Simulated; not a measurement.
**Molecular dynamics, with input and output: C2H7AlClN**

System: C2H7AlClN.
Method: RKS BLYP/def2-SVP.

The geometry comes from this level: PBE0-D4/def2-TZVP. Figures and captions count atoms from 1; the log counts them from 0 in places.

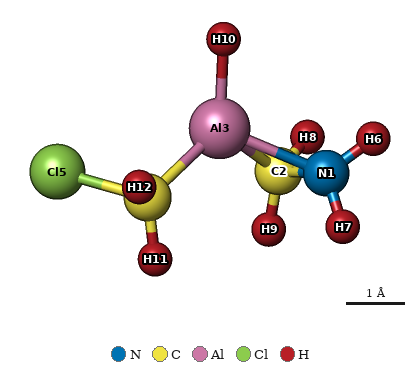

Fig. 1: The structure as given in the input (ball-and-stick view, seen at a tilt; atoms are numbered from 1 in the order of the input). Sticks mark near contacts. Bond lengths as drawn: Al–C 1.94 to 1.97 Å, Al–H 1.58 Å, Al–N 2.01 Å, C–Cl 1.81 Å, C–H 1.09 Å, C–N 1.53 Å and H–N 1.01 Å.

## Input file
```yaml
crystal:
  periodic: [false, false, false]
  atoms:
    - {symbol: N, position_ang: [-0.042064, 1.382187, 0.699102]}
    - {symbol: C, position_ang: [-1.293564, 0.511367, 0.609819]}
    - {symbol: Al, position_ang: [0.303673, -0.588171, 0.490349]}
    - {symbol: C, position_ang: [0.955994, -1.072625, -1.305035]}
    - {symbol: Cl, position_ang: [0.257296, -2.738718, -1.472736]}
    - {symbol: H, position_ang: [0.064579, 1.839155, 1.594286]}
    - {symbol: H, position_ang: [0.026377, 2.077881, -0.030635]}
    - {symbol: H, position_ang: [-1.904933, 0.619421, 1.501950]}
    - {symbol: H, position_ang: [-1.871288, 0.775686, -0.272825]}
    - {symbol: H, position_ang: [0.978740, -1.184466, 1.793240]}
    - {symbol: H, position_ang: [0.568734, -0.494320, -2.144453]}
    - {symbol: H, position_ang: [2.033255, -1.182398, -1.429063]}
basis:
  gaussian: {orbitals: def2-SVP}
hamiltonian: {xc: {name: BLYP}}
md: {timestep: 2 fs, n_steps: 30, ensemble: nve, temperature: 1500, initial_velocities: maxwell_boltzmann, seed: 253}
```

Machine: 4 threads of Arm Neoverse V2, 23 GiB of memory available, shared host.

Launch command:
```bash
dft run in.yaml --threads 4 --pin off --events-out ev --progress --plain --max-ram 10444MiB
```

## What the program printed
```
Functional definition: BLYP
  name "BLYP"
  cite "Becke, Phys. Rev. A 38, 3098 (1988) doi:10.1103/PhysRevA.38.3098"
  cite "Lee, Yang & Parr, Phys. Rev. B 37, 785 (1988) doi:10.1103/PhysRevB.37.785"
  parameter beta = 0.0042
  parameter a = 0.04918
  parameter b = 0.132
  parameter c = 0.2533
  parameter d = 0.349
  exchange = b88_x(beta = beta)
  correlation = lyp_c(a = a, b = b, c = c, d = d)
1282 factors; their error is unknown
mean field evaluation 1: about -22771.0685 eV, gradient 8.0e1 eV
mean field evaluation 2: about -22733.1973 eV, gradient 1.4e2 eV
mean field evaluation 4: about -22786.3429 eV, gradient 1.2e1 eV
mean field evaluation 8: about -22786.6683 eV, gradient 1.7e-1 eV
mean field evaluation 16: about -22786.5991 eV, gradient 3.0e-4 eV
mean field -22786.59912681 eV, -837.3920725986 hartree, gradient 3.1e-5 eV, S^2 0.000000; 0 other end points of the search recorded, 0 dependent functions left out
the calculation of the forces begins
reference -22786.59948781 eV, -837.3920858652 hartree; 28, 28 occupied and 85, 85 virtual orbitals, 1282 factors
md step     0: t =     0.00 fs  T =  1500.0 K  F+E_penalty+E_count = -22786.59912681 eV  E_kin = 1.938900 eV  conserved = -22784.66022682 eV  (29 SCF iters)
these checks for a lower state are left out or cut short: starts, cluster_reference, orbital_swaps, neighbouring_geometries, increment
1282 factors; their error is unknown
mean field -22786.25828922 eV, -837.3795470481 hartree, gradient 2.4e-5 eV, S^2 0.000000; 0 other end points of the search recorded, 0 dependent functions left out
the calculation of the forces begins
reference -22786.25864967 eV, -837.3795602945 hartree; 28, 28 occupied and 85, 85 virtual orbitals, 1282 factors
md step     1: t =     2.00 fs  T =  1311.5 K  F+E_penalty+E_count = -22786.25828922 eV  E_kin = 1.695195 eV  conserved = -22784.56309403 eV  (29 SCF iters)
[... from here on the SCF iterations and repeated set-up lines of each step are left out, up to the last step ...]
md step     2: t =     4.00 fs  T =  1146.9 K  F+E_penalty+E_count = -22786.09039333 eV  E_kin = 1.482457 eV  conserved = -22784.60793663 eV  (29 SCF iters)
md step     3: t =     6.00 fs  T =   925.4 K  F+E_penalty+E_count = -22785.78581892 eV  E_kin = 1.196113 eV  conserved = -22784.58970622 eV  (29 SCF iters)
md step     4: t =     8.00 fs  T =   737.3 K  F+E_penalty+E_count = -22785.51295224 eV  E_kin = 0.953031 eV  conserved = -22784.55992083 eV  (29 SCF iters)
md step     5: t =    10.00 fs  T =   782.9 K  F+E_penalty+E_count = -22785.65219780 eV  E_kin = 1.011982 eV  conserved = -22784.64021554 eV  (29 SCF iters)
md step     6: t =    12.00 fs  T =   717.6 K  F+E_penalty+E_count = -22785.48979433 eV  E_kin = 0.927506 eV  conserved = -22784.56228814 eV  (29 SCF iters)
md step     7: t =    14.00 fs  T =   749.7 K  F+E_penalty+E_count = -22785.58803213 eV  E_kin = 0.969124 eV  conserved = -22784.61890766 eV  (29 SCF iters)
md step     8: t =    16.00 fs  T =   738.3 K  F+E_penalty+E_count = -22785.55743114 eV  E_kin = 0.954359 eV  conserved = -22784.60307205 eV  (29 SCF iters)
md step     9: t =    18.00 fs  T =   688.6 K  F+E_penalty+E_count = -22785.47047193 eV  E_kin = 0.890083 eV  conserved = -22784.58038913 eV  (29 SCF iters)
md step    10: t =    20.00 fs  T =   848.8 K  F+E_penalty+E_count = -22785.72688621 eV  E_kin = 1.097116 eV  conserved = -22784.62977061 eV  (29 SCF iters)
md step    11: t =    22.00 fs  T =   837.1 K  F+E_penalty+E_count = -22785.68511005 eV  E_kin = 1.082089 eV  conserved = -22784.60302056 eV  (29 SCF iters)
md step    12: t =    24.00 fs  T =   746.4 K  F+E_penalty+E_count = -22785.55636600 eV  E_kin = 0.964823 eV  conserved = -22784.59154289 eV  (30 SCF iters)
md step    13: t =    26.00 fs  T =   771.2 K  F+E_penalty+E_count = -22785.60756730 eV  E_kin = 0.996916 eV  conserved = -22784.61065091 eV  (30 SCF iters)
md step    14: t =    28.00 fs  T =   727.1 K  F+E_penalty+E_count = -22785.52184848 eV  E_kin = 0.939892 eV  conserved = -22784.58195682 eV  (30 SCF iters)
md step    15: t =    30.00 fs  T =   912.3 K  F+E_penalty+E_count = -22785.77429718 eV  E_kin = 1.179267 eV  conserved = -22784.59502992 eV  (30 SCF iters)
md step    16: t =    32.00 fs  T =  1071.6 K  F+E_penalty+E_count = -22786.01374292 eV  E_kin = 1.385148 eV  conserved = -22784.62859515 eV  (30 SCF iters)
md step    17: t =    34.00 fs  T =  1020.1 K  F+E_penalty+E_count = -22785.89735533 eV  E_kin = 1.318611 eV  conserved = -22784.57874454 eV  (30 SCF iters)
md step    18: t =    36.00 fs  T =   990.4 K  F+E_penalty+E_count = -22785.90151682 eV  E_kin = 1.280177 eV  conserved = -22784.62134027 eV  (29 SCF iters)
md step    19: t =    38.00 fs  T =   749.9 K  F+E_penalty+E_count = -22785.55920627 eV  E_kin = 0.969366 eV  conserved = -22784.58984069 eV  (30 SCF iters)
md step    20: t =    40.00 fs  T =   609.5 K  F+E_penalty+E_count = -22785.35471955 eV  E_kin = 0.787876 eV  conserved = -22784.56684375 eV  (30 SCF iters)
md step    21: t =    42.00 fs  T =   575.7 K  F+E_penalty+E_count = -22785.37184687 eV  E_kin = 0.744208 eV  conserved = -22784.62763922 eV  (30 SCF iters)
md step    22: t =    44.00 fs  T =   419.4 K  F+E_penalty+E_count = -22785.08863397 eV  E_kin = 0.542159 eV  conserved = -22784.54647467 eV  (30 SCF iters)
md step    23: t =    46.00 fs  T =   531.7 K  F+E_penalty+E_count = -22785.30847983 eV  E_kin = 0.687249 eV  conserved = -22784.62123034 eV  (29 SCF iters)
md step    24: t =    48.00 fs  T =   524.8 K  F+E_penalty+E_count = -22785.28003879 eV  E_kin = 0.678365 eV  conserved = -22784.60167344 eV  (29 SCF iters)
md step    25: t =    50.00 fs  T =   507.7 K  F+E_penalty+E_count = -22785.21831512 eV  E_kin = 0.656239 eV  conserved = -22784.56207569 eV  (30 SCF iters)
md step    26: t =    52.00 fs  T =   643.6 K  F+E_penalty+E_count = -22785.46706461 eV  E_kin = 0.831939 eV  conserved = -22784.63512589 eV  (29 SCF iters)
md step    27: t =    54.00 fs  T =   547.5 K  F+E_penalty+E_count = -22785.28539553 eV  E_kin = 0.707762 eV  conserved = -22784.57763373 eV  (29 SCF iters)
md step    28: t =    56.00 fs  T =   573.1 K  F+E_penalty+E_count = -22785.32887225 eV  E_kin = 0.740749 eV  conserved = -22784.58812309 eV  (30 SCF iters)
md step    29: t =    58.00 fs  T =   650.6 K  F+E_penalty+E_count = -22785.45303122 eV  E_kin = 0.840924 eV  conserved = -22784.61210716 eV  (31 SCF iters)
these checks for a lower state are left out or cut short: starts, cluster_reference, orbital_swaps, neighbouring_geometries, increment
1282 factors; their error is unknown
mean field -22785.36059494 eV, -837.3465573921 hartree, gradient 2.4e-5 eV, S^2 0.000000; 0 other end points of the search recorded, 0 dependent functions left out
the calculation of the forces begins
reference -22785.36096022 eV, -837.3465708157 hartree; 28, 28 occupied and 85, 85 virtual orbitals, 1282 factors
1282 factors; their error is unknown
mean field evaluation 256: about -22784.5353 eV, gradient 2.0e1 eV
mean field -22785.36059494 eV, -837.3465573921 hartree, gradient 3.0e-5 eV, S^2 0.000000; 1 other end points of the search recorded, 0 dependent functions left out
the calculation of the forces begins
reference -22785.36096022 eV, -837.3465708157 hartree; 28, 28 occupied and 85, 85 virtual orbitals, 1282 factors
md step    30: t =    60.00 fs  T =   624.2 K  F+E_penalty+E_count = -22785.36059494 eV  E_kin = 0.806895 eV  conserved = -22784.55370041 eV  (31 SCF iters)
```

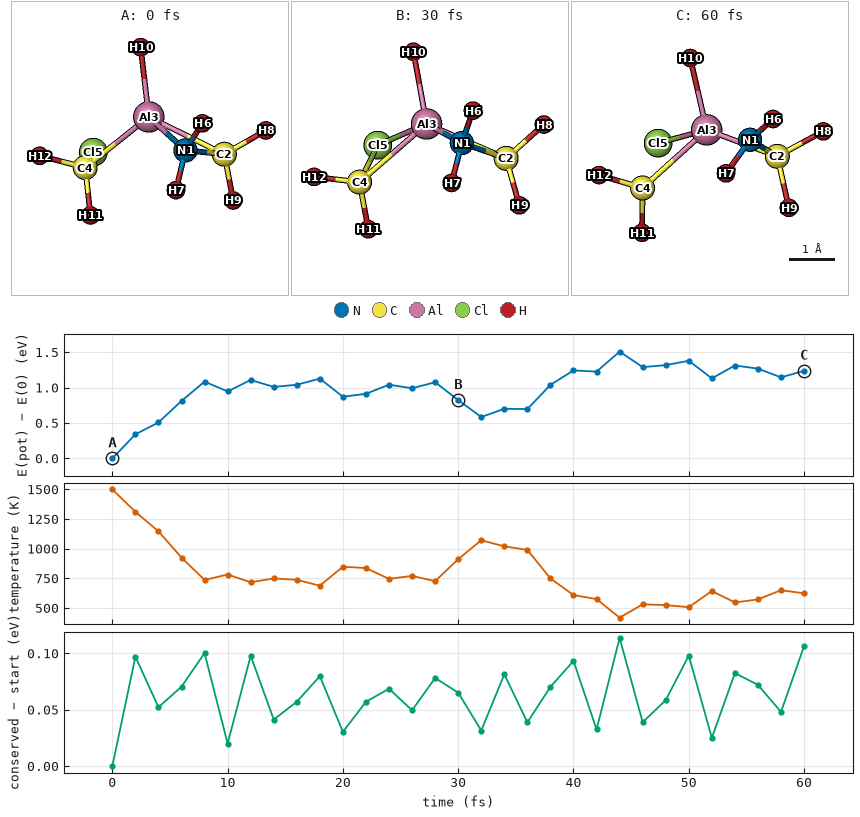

Fig. 2: Frames of the molecular dynamics (ball-and-stick, seen at a tilt) above the curves, on which the letters mark them. The trajectory kept here has 31 frames over 60 fs. The temperature starts at 1500 K, ranges from 419 to 1500 K and averages 685 K over the second half. The potential energy ends 1.239 eV above its first value. The conserved quantity stays within 0.11 eV. After an unweighted best fit of the last frame on the first, the root-mean-square displacement is 0.37 Å, and H11 has moved furthest (0.68 Å).

```
Total energy: -22785.36096022 eV, -837.3465708157 hartree
Atom 0 at     0.009445     1.371539     1.026776 Å, force     1.459744     0.809344    -0.091540 eV/Å
Atom 1 at    -1.133960     0.514828     0.522818 Å, force    -3.241417     3.424162     0.291055 eV/Å
Atom 2 at     0.142566    -0.802270     0.147929 Å, force     1.475898    -0.287872     1.911181 eV/Å
Atom 3 at     0.968186    -0.805597    -1.633901 Å, force    -2.738208    -0.727511    -1.536924 eV/Å
Atom 4 at     0.289309    -2.657985    -1.180372 Å, force    -0.038067    -0.972064    -0.622868 eV/Å
Atom 5 at    -0.031248     1.969163     1.885232 Å, force    -0.480656    -0.877295    -0.404272 eV/Å
Atom 6 at     0.467460     1.998638     0.319270 Å, force    -0.725752    -0.671826     0.286569 eV/Å
Atom 7 at    -1.934454     0.429747     1.385107 Å, force     1.230194    -0.042510    -1.389083 eV/Å
Atom 8 at    -1.634066     1.179898    -0.331836 Å, force     0.295161    -1.534975     1.217692 eV/Å
Atom 9 at     0.965531    -1.456491     1.439575 Å, force    -0.375207     0.328013    -0.639715 eV/Å
Atom 10 at     0.496274    -0.862521    -2.686701 Å, force     0.573520     0.918431     1.278224 eV/Å
Atom 11 at     1.989703    -0.990958    -1.712468 Å, force     2.564791    -0.365897    -0.300319 eV/Å
Dipole moment:    -0.071936     0.490368    -0.306595 e Å
```

## Trajectory as extended XYZ (Å, eV, eV/Å), 9 of the 31 frames kept, from step=0 to step=30
```
12
Properties=species:S:1:pos:R:3:forces:R:3 step=0 time_fs=0.0 energy=-22786.59913 temperature=1500.0
N    -0.0421    1.3822    0.6991    0.1558  -0.1839  -0.0227
C    -1.2936    0.5114    0.6098   -0.0752  -0.2473  -0.0020
Al    0.3037   -0.5882    0.4903    0.2470  -0.4871   0.1099
C     0.9560   -1.0726   -1.3050    0.0214   0.3786   0.3143
Cl    0.2573   -2.7387   -1.4727   -0.3567  -0.9116  -0.1147
H     0.0646    1.8392    1.5943    0.1114   0.3963   0.6316
H     0.0264    2.0779   -0.0306    0.0998   0.5564  -0.5044
H    -1.9049    0.6194    1.5019   -0.3547   0.0372   0.4831
H    -1.8713    0.7757   -0.2728   -0.3312   0.1204  -0.4728
H     0.9787   -1.1845    1.7932    0.0477  -0.0313   0.0971
H     0.5687   -0.4943   -2.1445   -0.1527   0.3630  -0.4428
H     2.0333   -1.1824   -1.4291    0.5874   0.0092  -0.0766
12
Properties=species:S:1:pos:R:3:forces:R:3 step=4 time_fs=8.0 energy=-22785.51295 temperature=737.3
N     0.0050    1.2931    0.7056   -0.6231   0.1136  -0.0357
C    -1.3729    0.5425    0.6499   -0.1493  -0.7056  -1.1924
Al    0.3077   -0.6004    0.4314   -0.7218  -1.2394   1.0315
C     0.9973   -1.0416   -1.4493   -3.2902   2.0756   1.5872
Cl    0.2621   -2.7071   -1.3951   -0.1285  -0.3590  -0.8115
H     0.0542    1.6680    1.6494    0.4533   0.5657   0.1740
H     0.2191    1.9872   -0.0167   -0.1574   0.4670   0.0989
H    -1.9423    0.7308    1.6317    0.3560  -0.2658  -1.5833
H    -1.8907    0.5487   -0.4002    0.4760   0.8339   1.8635
H     0.3560   -1.4531    1.8771    0.6875   0.3900  -0.8141
H     0.6056   -0.2499   -2.1752   -0.1572  -1.3178   0.1207
H     2.0158   -1.0675   -1.5566    3.2547  -0.5582  -0.4389
12
Properties=species:S:1:pos:R:3:forces:R:3 step=8 time_fs=16.0 energy=-22785.55743 temperature=738.3
N     0.0319    1.2288    0.7201   -0.0854   2.1901   0.8108
C    -1.4002    0.5308    0.6505   -0.9390   0.5414  -1.6910
Al    0.2960   -0.6373    0.3901   -1.1313  -0.3703  -0.9037
C     1.0335   -0.9485   -1.5130   -0.2162   0.2513  -0.2482
Cl    0.2643   -2.6823   -1.3303    0.0896  -0.2146  -0.5139
H     0.2365    1.6801    1.6370   -0.2983  -0.5500   0.0193
H     0.2891    2.0309    0.0972   -0.5063  -0.5917  -0.2799
H    -2.0936    0.8022    1.5255    1.1323  -0.3835  -0.6790
H    -2.0095    0.8183   -0.3242    1.3143  -0.0021   1.4571
H     0.1397   -1.5601    1.6120    0.9059  -0.4382   0.6618
H     0.4656   -0.4512   -2.4046    0.9614  -0.6772   1.2011
H     2.1440   -1.1163   -1.7533   -1.2270   0.2448   0.1657
12
Properties=species:S:1:pos:R:3:forces:R:3 step=11 time_fs=22.0 energy=-22785.68511 temperature=837.1
N     0.0436    1.2249    0.7507    0.0098   0.6146   0.7355
C    -1.4071    0.5262    0.6098    2.3533  -0.4116  -0.6729
Al    0.2706   -0.6731    0.3514   -1.1709  -0.2157  -0.5641
C     1.0460   -0.8755   -1.5350    1.3253  -1.7810   1.2368
Cl    0.2666   -2.6662   -1.2881    0.0468  -0.4312  -0.2112
H     0.3119    1.5663    1.7011   -0.3648   0.1044  -0.5687
H     0.1884    1.9672    0.0375    0.0864  -0.2463   0.4850
H    -2.0083    0.7730    1.4525   -0.5346  -0.1857   1.6984
H    -1.8792    1.1069   -0.1475   -0.6050   0.4896  -1.5633
H     0.3364   -1.7263    1.5462    0.5973   0.3757   0.1079
H     0.5035   -0.7026   -2.4211   -1.0781   1.1981  -1.4637
H     2.0905   -1.1493   -1.9074   -0.6654   0.4889   0.7803
12
Properties=species:S:1:pos:R:3:forces:R:3 step=15 time_fs=30.0 energy=-22785.77430 temperature=912.3
N     0.0562    1.2231    0.8088    0.1919  -0.8118   0.0511
C    -1.3673    0.5414    0.5357    0.5425   1.3550   0.9202
Al    0.2173   -0.7252    0.2902    0.1524   0.1080   0.0674
C     1.0503   -0.8330   -1.5590   -3.5725  -0.1833   0.4999
Cl    0.2707   -2.6510   -1.2356    0.1284  -0.2681  -0.5980
H     0.2884    1.5629    1.7491   -0.2416   0.3657  -0.0458
H     0.1605    1.9187    0.0744    0.5653   0.4564   0.1482
H    -1.8512    0.5359    1.5767   -0.0385  -0.0714  -1.2821
H    -1.7973    1.3705   -0.1426   -0.3733  -1.6246   0.6650
H     0.8401   -1.7127    1.4853   -0.3936   0.8911  -0.3768
H     0.4631   -0.6083   -2.4872    0.2454   0.3447   0.4608
H     2.0241   -1.0348   -1.8407    2.7936  -0.5616  -0.5099
12
Properties=species:S:1:pos:R:3:forces:R:3 step=19 time_fs=38.0 energy=-22785.55921 temperature=749.9
N     0.0748    1.2086    0.8669   -0.7464   0.6784   0.3310
C    -1.2680    0.5871    0.4982   -2.0926  -0.7066   0.3495
Al    0.1643   -0.7725    0.2284    0.7334   1.0741  -0.1872
C     1.0150   -0.8287   -1.5758   -1.8288   1.2133  -0.3137
Cl    0.2763   -2.6408   -1.1940    0.0699  -0.2328  -1.2463
H     0.1094    1.7051    1.7575   -0.1845  -0.1975   0.8543
H     0.3780    1.9605    0.2609    0.0523   0.2346  -1.1396
H    -1.8337    0.2000    1.4429    0.8516   1.0023  -0.9415
H    -2.0878    1.1607   -0.1568    1.8810  -0.8066   1.0647
H     1.2010   -1.2651    1.2988   -0.2269  -0.3909   0.5414
H     0.4761   -0.2842   -2.4662    0.7973  -1.4613   1.0394
H     2.0850   -0.9313   -1.6904    0.6937  -0.4070  -0.3519
12
Properties=species:S:1:pos:R:3:forces:R:3 step=22 time_fs=44.0 energy=-22785.08863 temperature=419.4
N     0.0765    1.2319    0.9174   -1.1389   1.1277   0.0070
C    -1.2102    0.5890    0.4826    2.4726  -2.1316   0.4420
Al    0.1358   -0.7929    0.1812    1.5931   0.9595   1.5220
C     0.9705   -0.8124   -1.5722    2.9880  -0.6021   1.3383
Cl    0.2811   -2.6359   -1.1764   -0.0539  -0.5487  -1.3004
H    -0.0898    1.6846    1.8318    0.6116   0.1793  -0.2302
H     0.4994    1.8940    0.2427   -0.4075  -0.0462   0.2454
H    -1.7249    0.1869    1.3062   -0.7103  -0.4044   2.2378
H    -1.9847    0.9513   -0.0852   -1.7088   2.0138  -2.3007
H     1.3403   -1.0331    1.3139   -0.8858  -0.5743  -0.2533
H     0.5586   -0.3552   -2.4376   -0.7940  -0.0425  -1.6290
H     2.1390   -0.9524   -1.6397   -1.9660   0.0695  -0.0788
12
Properties=species:S:1:pos:R:3:forces:R:3 step=26 time_fs=52.0 energy=-22785.46707 temperature=643.6
N     0.0394    1.2967    0.9826    0.4219   0.8763  -0.4694
C    -1.1424    0.5298    0.4781   -1.6785   1.3542   1.0210
Al    0.1268   -0.8028    0.1470    0.8908   0.4694   1.3149
C     0.9504   -0.7911   -1.5698    1.1165  -0.9750  -0.2679
Cl    0.2868   -2.6383   -1.1715   -0.2142  -1.0095  -0.7800
H    -0.0915    1.7904    1.8930    0.2190  -0.1495  -0.8608
H     0.5302    1.8655    0.2606   -0.4589  -0.0484   0.6704
H    -1.6392    0.2871    1.4616   -0.5827   0.0982  -0.9030
H    -1.7946    1.0928   -0.2720    0.2344  -0.5480   0.8417
H     1.1483   -1.0436    1.2721    0.2956  -0.7826   0.6504
H     0.5571   -0.6769   -2.5544   -0.6709   0.5016  -1.2331
H     2.0151   -1.0378   -1.6653    0.4270   0.2133   0.0159
12
Properties=species:S:1:pos:R:3:forces:R:3 step=30 time_fs=60.0 energy=-22785.36059 temperature=624.2
N     0.0094    1.3715    1.0268    1.4597   0.8093  -0.0915
C    -1.1340    0.5148    0.5228   -3.2414   3.4242   0.2911
Al    0.1426   -0.8023    0.1479    1.4759  -0.2879   1.9112
C     0.9682   -0.8056   -1.6339   -2.7382  -0.7275  -1.5369
Cl    0.2893   -2.6580   -1.1804   -0.0381  -0.9721  -0.6229
H    -0.0312    1.9692    1.8852   -0.4807  -0.8773  -0.4043
H     0.4675    1.9986    0.3193   -0.7258  -0.6718   0.2866
H    -1.9345    0.4297    1.3851    1.2302  -0.0425  -1.3891
H    -1.6341    1.1799   -0.3318    0.2952  -1.5350   1.2177
H     0.9655   -1.4565    1.4396   -0.3752   0.3280  -0.6397
H     0.4963   -0.8625   -2.6867    0.5735   0.9184   1.2782
H     1.9897   -0.9910   -1.7125    2.5648  -0.3659  -0.3003
```

## Key numbers

| quantity | value |
| --- | --- |
| outcome | finished |
| mean temperature over the second half | 685 K |
| trajectory | 30 steps, 60 fs |
| ensemble | nve |
| temperature in the input | 1500 K |
| time step | 2 fs |
| potential energy (last step) | −22785.3610 eV |
| SCF solution under orbital rotations (last step) | stable |
| largest force (length of the vector) (last step) | 4.724 eV/Å |
| dipole moment (last step) | 2.80 D |
| wall time | 32 s (CPU time 2 min) |
| peak memory | 0.16 GiB |

## Remarks

So short a trajectory is not equilibrated.
